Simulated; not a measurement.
# CH7BSSi: single points with varied inputs, part 2 of 2

Gaussian basis; the settings change from run to run.

### Step 7. revPBE/def2-TZVPD

Set apart from the defaults: atoms shaken by 0.08 Å, D3(BJ) dispersion.

in.yaml

```yaml
crystal:
  periodic: [false, false, false]
  atoms:
    - {symbol: B, position_ang: [-1.058295, 1.868608, 0.067109]}
    - {symbol: Si, position_ang: [-0.011980, 0.440407, 0.579567]}
    - {symbol: C, position_ang: [0.499416, -0.825979, -0.513819]}
    - {symbol: S, position_ang: [1.329048, -2.341373, 0.255845]}
    - {symbol: H, position_ang: [-1.165140, 1.990725, -1.224989]}
    - {symbol: H, position_ang: [-1.501299, 2.797587, 0.638561]}
    - {symbol: H, position_ang: [1.152316, 0.967760, 1.549179]}
    - {symbol: H, position_ang: [-1.065707, -0.236537, 1.762949]}
    - {symbol: H, position_ang: [-0.607409, -1.357908, -0.972444]}
    - {symbol: H, position_ang: [1.110583, -0.436282, -1.257053]}
    - {symbol: H, position_ang: [1.605742, -2.949133, -0.806760]}
basis:
  gaussian: {orbitals: def2-TZVPD}
hamiltonian: {xc: {name: revPBE}, dispersion: d3bj}
output: {forces: true}
```

The run is started by

```bash
> dft run in.yaml --threads 2 --pin off --events-out ev --progress --plain --max-ram 4352MiB
```

Output, shortened:

```text
Functional definition: revPBE
  name "revPBE"
  cite "Zhang & Yang, Phys. Rev. Lett. 80, 890 (1998) doi:10.1103/PhysRevLett.80.890"
  cite "Perdew, Burke & Ernzerhof, Phys. Rev. Lett. 77, 3865 (1996) doi:10.1103/PhysRevLett.77.3865"
[...]
1264 factors; their error is unknown
[...]
mean field -20534.46556475 eV, -754.6276907438 hartree, gradient 1.5e-5 eV, S^2 0.000000; 0 other end points of the search recorded, 0 dependent functions left out
[...]
reference -20534.46565566 eV, -754.6276940848 hartree; 24, 24 occupied and 202, 202 virtual orbitals, 1264 factors
Total energy: -20535.07323745 eV, -754.6500223037 hartree
Atom 0 at    -1.058295     1.868608     0.067109 Å, force    -0.785396     2.044286    -3.502938 eV/Å
Atom 1 at    -0.011980     0.440407     0.579567 Å, force    -0.072314    -0.237758     6.012671 eV/Å
Atom 2 at     0.499416    -0.825979    -0.513819 Å, force    -3.024998    -5.257110    -1.107411 eV/Å
Atom 3 at     1.329048    -2.341373     0.255845 Å, force    -0.780021     2.331095     2.793186 eV/Å
Atom 4 at    -1.165140     1.990725    -1.224989 Å, force    -0.248114    -0.136058     1.400946 eV/Å
Atom 5 at    -1.501299     2.797587     0.638561 Å, force    -0.219809     0.144784     0.595104 eV/Å
Atom 6 at     1.152316     0.967760     1.549179 Å, force    -0.732849    -0.423019    -0.852060 eV/Å
Atom 7 at    -1.065707    -0.236537     1.762949 Å, force     1.143712     0.556118    -1.302774 eV/Å
Atom 8 at    -0.607409    -1.357908    -0.972444 Å, force     2.977225     1.824827     0.762962 eV/Å
Atom 9 at     1.110583    -0.436282    -1.257053 Å, force     1.147593     0.536449    -1.983748 eV/Å
Atom 10 at     1.605742    -2.949133    -0.806760 Å, force     0.594971    -1.383613    -2.815939 eV/Å
Dipole moment:     0.006662    -0.003524    -0.419807 e Å
```

Wall time 5.5 s (2 threads of Arm Neoverse V1, shared host); peak memory 0.29 GiB.

Largest force 6.166 eV/Å, dipole 2.02 D.

### Step 8. wB97M-V/cc-pVTZ

This run has atoms shaken by 0.03 Å, high accuracy.

in.yaml

```yaml
crystal:
  periodic: [false, false, false]
  atoms:
    - {symbol: B, position_ang: [-1.090666, 1.967368, -0.004719]}
    - {symbol: Si, position_ang: [-0.097445, 0.366583, 0.764040]}
    - {symbol: C, position_ang: [0.429900, -0.878455, -0.527184]}
    - {symbol: S, position_ang: [1.291310, -2.298771, 0.266511]}
    - {symbol: H, position_ang: [-1.289435, 2.079601, -1.270426]}
    - {symbol: H, position_ang: [-1.547113, 2.787213, 0.660044]}
    - {symbol: H, position_ang: [1.040879, 0.775384, 1.556028]}
    - {symbol: H, position_ang: [-0.947844, -0.308159, 1.781611]}
    - {symbol: H, position_ang: [-0.422778, -1.234831, -1.068957]}
    - {symbol: H, position_ang: [1.090121, -0.382171, -1.244087]}
    - {symbol: H, position_ang: [1.572873, -3.015889, -0.831592]}
basis:
  gaussian: {orbitals: cc-pVTZ}
hamiltonian: {xc: {name: wB97M-V}}
accuracy: high
output: {forces: true}
```

Launched as before.

Output, shortened:

```text
Functional definition: wB97M-V
  name "wB97M-V"
  cite "Mardirossian & Head-Gordon, J. Chem. Phys. 144, 214110 (2016) doi:10.1063/1.4952647"
  cite "Becke, J. Chem. Phys. 107, 8554 (1997) doi:10.1063/1.475007"
  cite "Vydrov & Van Voorhis, J. Chem. Phys. 133, 244103 (2010) doi:10.1063/1.3521275"
  # Of w^i u^j: cxij and so on, Table III.
[...]
  gx(w, u) = 1 - cx + cx01*u + cx10*w
  gss(w, u) = css00 + css04*u^4 + css10*w + css20*w^2 + css43*w^4*u^3
  gos(w, u) = cos00 + cos10*w + (cos20 + cos21*u)*w^2 + (cos60 + cos61*u)*w^6
[...]
      + integral(e_c_pw_mod_opposite_spin*gos(b97_w_opposite, b97_u_opposite)) + vv10(b, c)
4025 factors; integrals over basis functions are off by at most 2.1e-8 eV
558 factors; integrals over basis functions are off by at most 2.4e-9 eV
[...]
Atom 1 at    -0.097445     0.366583     0.764040 Å, force    -0.818706     0.128575     0.089424 eV/Å
Atom 2 at     0.429900    -0.878455    -0.527184 Å, force     0.825919    -0.256475    -0.050398 eV/Å
Atom 3 at     1.291310    -2.298771     0.266511 Å, force    -0.143284     0.327574    -0.012490 eV/Å
Atom 4 at    -1.289435     2.079601    -1.270426 Å, force     0.315521    -0.149355     1.757718 eV/Å
Atom 5 at    -1.547113     2.787213     0.660044 Å, force    -0.316363     0.697343     0.598820 eV/Å
Atom 6 at     1.040879     0.775384     1.556028 Å, force     0.722373     0.353234     0.230863 eV/Å
Atom 7 at    -0.947844    -0.308159     1.781611 Å, force    -0.182750    -0.020928    -0.143275 eV/Å
Atom 8 at    -0.422778    -1.234831    -1.068957 Å, force    -0.534989    -0.191825    -0.253481 eV/Å
Atom 9 at     1.090121    -0.382171    -1.244087 Å, force     0.004823    -0.092603     0.117616 eV/Å
Atom 10 at     1.572873    -3.015889    -0.831592 Å, force    -0.046578     0.070178    -0.084512 eV/Å
Dipole moment:    -0.096583     0.156236    -0.333563 e Å
```

Run time: 2.2 min. Hardware: 2 threads of Arm Neoverse V1, shared host; peak memory 1.9 GiB.

Largest force 2.417 eV/Å, dipole 1.83 D.

### Step 9. revPBE/def2-mTZVP

Set apart from the defaults: unrestricted orbitals, D4 dispersion.

in.yaml

```yaml
crystal:
  periodic: [false, false, false]
  atoms:
    - {symbol: B, position_ang: [-1.082590, 1.940675, -0.038731]}
    - {symbol: Si, position_ang: [-0.111573, 0.372019, 0.754948]}
    - {symbol: C, position_ang: [0.436503, -0.897632, -0.529795]}
    - {symbol: S, position_ang: [1.303460, -2.267092, 0.265578]}
    - {symbol: H, position_ang: [-1.292221, 2.060477, -1.210621]}
    - {symbol: H, position_ang: [-1.479092, 2.810699, 0.680268]}
    - {symbol: H, position_ang: [1.086682, 0.868559, 1.493109]}
    - {symbol: H, position_ang: [-1.001271, -0.293832, 1.751076]}
    - {symbol: H, position_ang: [-0.449447, -1.259933, -1.057394]}
    - {symbol: H, position_ang: [1.088043, -0.399664, -1.252294]}
    - {symbol: H, position_ang: [1.566805, -2.991376, -0.835545]}
basis:
  gaussian: {orbitals: def2-mTZVP}
magnetization: {spin_polarized: true, initial_magnetization: 0}
hamiltonian: {xc: {name: revPBE}, dispersion: d4}
output: {forces: true}
```

Launched as before.

Output, shortened:

```text
Functional definition: revPBE
  name "revPBE"
  cite "Zhang & Yang, Phys. Rev. Lett. 80, 890 (1998) doi:10.1103/PhysRevLett.80.890"
  cite "Perdew, Burke & Ernzerhof, Phys. Rev. Lett. 77, 3865 (1996) doi:10.1103/PhysRevLett.77.3865"
[...]
1106 factors; their error is unknown
[...]
mean field -20535.52194210 eV, -754.6665118954 hartree, gradient 3.4e-5 eV, S^2 0.000000; 0 other end points of the search recorded, 0 dependent functions left out
[...]
reference -20535.52200309 eV, -754.6665141367 hartree; 24, 24 occupied and 79, 79 virtual orbitals, 1106 factors
Total energy: -20536.19472313 eV, -754.6912361421 hartree
Atom 0 at    -1.082590     1.940675    -0.038731 Å, force     0.015471    -0.020414     0.019888 eV/Å
Atom 1 at    -0.111573     0.372019     0.754948 Å, force    -0.114977     0.207848     0.013534 eV/Å
Atom 2 at     0.436503    -0.897632    -0.529795 Å, force    -0.128002     0.182513    -0.200531 eV/Å
Atom 3 at     1.303460    -2.267092     0.265578 Å, force     0.240575    -0.244025     0.816167 eV/Å
Atom 4 at    -1.292221     2.060477    -1.210621 Å, force    -0.025657     0.012741    -0.146618 eV/Å
Atom 5 at    -1.479092     2.810699     0.680268 Å, force    -0.054152     0.114952     0.084934 eV/Å
Atom 6 at     1.086682     0.868559     1.493109 Å, force     0.174165     0.068451     0.124679 eV/Å
Atom 7 at    -1.001271    -0.293832     1.751076 Å, force    -0.122240    -0.097321     0.161644 eV/Å
Atom 8 at    -0.449447    -1.259933    -1.057394 Å, force    -0.208388    -0.050948    -0.171816 eV/Å
Atom 9 at     1.088043    -0.399664    -1.252294 Å, force     0.115817     0.130624    -0.212748 eV/Å
Atom 10 at     1.566805    -2.991376    -0.835545 Å, force     0.107387    -0.304421    -0.489134 eV/Å
Dipole moment:    -0.112641     0.120203    -0.356544 e Å
```

It took 3.4 s on 2 threads of Arm Neoverse V1, shared host.

Largest force 0.885 eV/Å, dipole 1.89 D, ⟨S²⟩ 0.000.

### Step 10. wB97M-V/cc-pVTZ-DK

Options: high accuracy, the search for lower states set to off.

Edit in.yaml of step 9 so:

```diff
@@ -15,5 +15,5 @@
 basis:
-  gaussian: {orbitals: def2-mTZVP}
-magnetization: {spin_polarized: true, initial_magnetization: 0}
-hamiltonian: {xc: {name: revPBE}, dispersion: d4}
-output: {forces: true}
+  gaussian: {orbitals: cc-pVTZ-DK}
+hamiltonian: {xc: {name: wB97M-V}}
+accuracy: high
+scf: {lower_state_search: off}
```

Same command.

Output, shortened:

```text
Functional definition: wB97M-V
  name "wB97M-V"
  cite "Mardirossian & Head-Gordon, J. Chem. Phys. 144, 214110 (2016) doi:10.1063/1.4952647"
  cite "Becke, J. Chem. Phys. 107, 8554 (1997) doi:10.1063/1.475007"
  cite "Vydrov & Van Voorhis, J. Chem. Phys. 133, 244103 (2010) doi:10.1063/1.3521275"
  # Of w^i u^j: cxij and so on, Table III.
[...]
  gx(w, u) = 1 - cx + cx01*u + cx10*w
  gss(w, u) = css00 + css04*u^4 + css10*w + css20*w^2 + css43*w^4*u^3
  gos(w, u) = cos00 + cos10*w + (cos20 + cos21*u)*w^2 + (cos60 + cos61*u)*w^6
[...]
      + integral(e_c_pw_mod_opposite_spin*gos(b97_w_opposite, b97_u_opposite)) + vv10(b, c)
[...]
4033 factors; integrals over basis functions are off by at most 2.0e-8 eV
561 factors; integrals over basis functions are off by at most 2.1e-9 eV
[...]
mean field -20584.39558709 eV, -756.4625852211 hartree, gradient 2.8e-8 eV, S^2 0.000000; 0 other end points of the search recorded, 0 dependent functions left out
reference -20584.39559278 eV, -756.4625854301 hartree; 24, 24 occupied and 202, 202 virtual orbitals, 4033 factors
Total energy: -20584.39559278 eV, -756.4625854301 hartree
Relativity: scalar
Checks for a lower state left out: stability, starts, cluster_reference, orbital_swaps, neighbouring_geometries, increment
```

It took 71 s on 2 threads of Arm Neoverse V1, shared host; peak memory 1.6 GiB.

### Step 11. The runs in one table

```tsv
level	charge	multiplicity	geometry	functions	energy (eV)	time
PBE0/6-31G	0	1	relaxed	58	-20526.696	4.9 s
B2PLYP/6-31++G**	0	3	relaxed	126	-20525.137	61 s
CAM-B3LYP/def2-TZVP	0	1	relaxed	178	-20539.649	5.5 s
BLYP/def2-TZVPD	0	3	relaxed	226	-20535.813	30 s
HSE06/6-31G*	0	1	shaken	82	-20527.675	2.4 s
revPBE/def2-TZVPD	0	1	shaken	226	-20535.073	5.5 s
wB97M-V/cc-pVTZ	0	1	shaken	226	-20537.885	2.2 min
revPBE/def2-mTZVP	0	1	relaxed	103	-20536.195	3.4 s
wB97M-V/cc-pVTZ-DK	0	1	relaxed	226	-20584.396	71 s
```

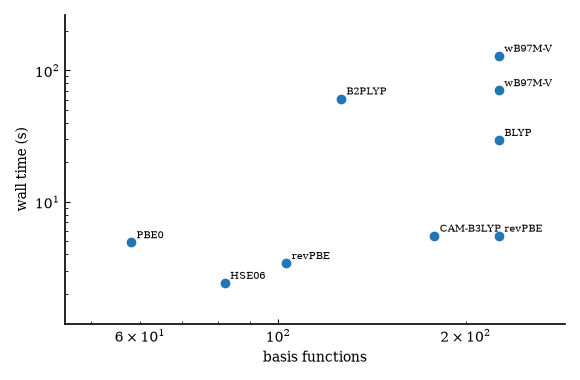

Wall time against the number of basis functions (shared host).

### Step 12. Summary of results

The summary covers parts 1 to 2.

| quantity | value |
| --- | --- |
| runs | 9 |
| quickest | HSE06/6-31G*, 2.4 s |
| slowest | wB97M-V/cc-pVTZ, 2.2 min |
| spread of total energies, same state and geometry | 57.7 eV |
| dipole, same state and geometry | 1.89 to 2.36 D |

**Reading.** Run time spans a factor of 54, from HSE06/6-31G* to wB97M-V/cc-pVTZ. The jobs differ in tasks and options as well as level. Total energies at one charge and spin differ by 58 eV between levels, so only differences within one level mean anything. Some of these runs are scalar-relativistic and others not, which shifts the totals of all-electron atoms past neon by eV; core potentials, where a basis has them, take the core out of the total altogether. At the PBE0-D4/def2-TZVP geometry and in the same state, runs without warnings or point charges leave forces up to 1.53 eV/Å (PBE0/6-31G), against 7.5 eV/Å where the atoms were moved. At that geometry and state the dipole changes by 25 % between the lowest and highest value.
